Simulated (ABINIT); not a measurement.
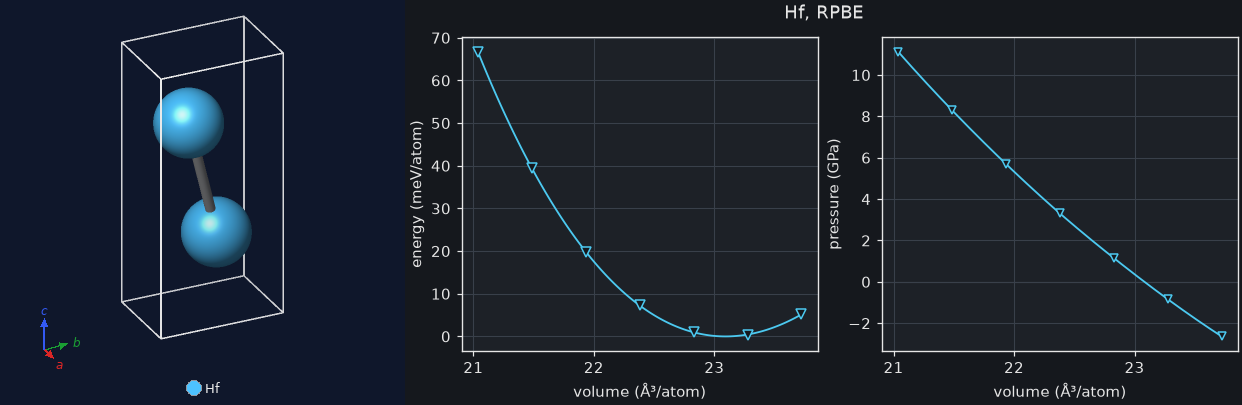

The picture above shows the energy and pressure against volume for Hf, space group P6_3/mmc (No. 194). The conventional cell is drawn beside the plot.

Structure:
```xyz
2
Lattice="3.1967 0.0000 0.0000 -1.5983 2.7684 0.0000 0.0000 0.0000 5.0578" Properties=species:S:1:pos:R:3 pbc="T T T"
Hf    1.5984    0.9228    3.7934
Hf    0.0000    1.8456    1.2645
```

Method: plane-wave DFT, no spin polarisation; energies at scaled volumes of the given cell, shape and fractions fixed, counted from the fit's minimum, third-order Birch-Murnaghan fit (ABINIT 10.8.3). Level: RPBE.

- k mesh: 10×10×5
- occupations: Fermi–Dirac
- smearing width: 0.05 eV
- potentials: JTH PAW PBE v2.0
- wave cutoff: 517 eV
- program settings: ecut fine grid 1034.03 eV

**How stiff is the solid, and where is its volume at rest?**

A third-order Birch–Murnaghan fit gives V0 = 23.09 Å³/atom, B0 = 100 GPa and B′ = 3.9.

**What does the pressure do across the range?**

It falls from 11.13 GPa at volume 21.04 Å³/atom to −2.64 GPa at 23.72 Å³/atom, and changes sign near 23.09 Å³/atom.

Keep in mind: pressures at fixed basis lie under the slope of the energies; shape and atomic fractions are frozen while scaling, which makes layered, chain and framework solids too stiff.

The RPBE equation of state behind this (2 atoms in its input) needed 2.1 min (wall time) on one thread of Intel Xeon at 2.7 GHz. The command was `abinit run.abi > log 2>&1`. The host was shared, so the time is rough.
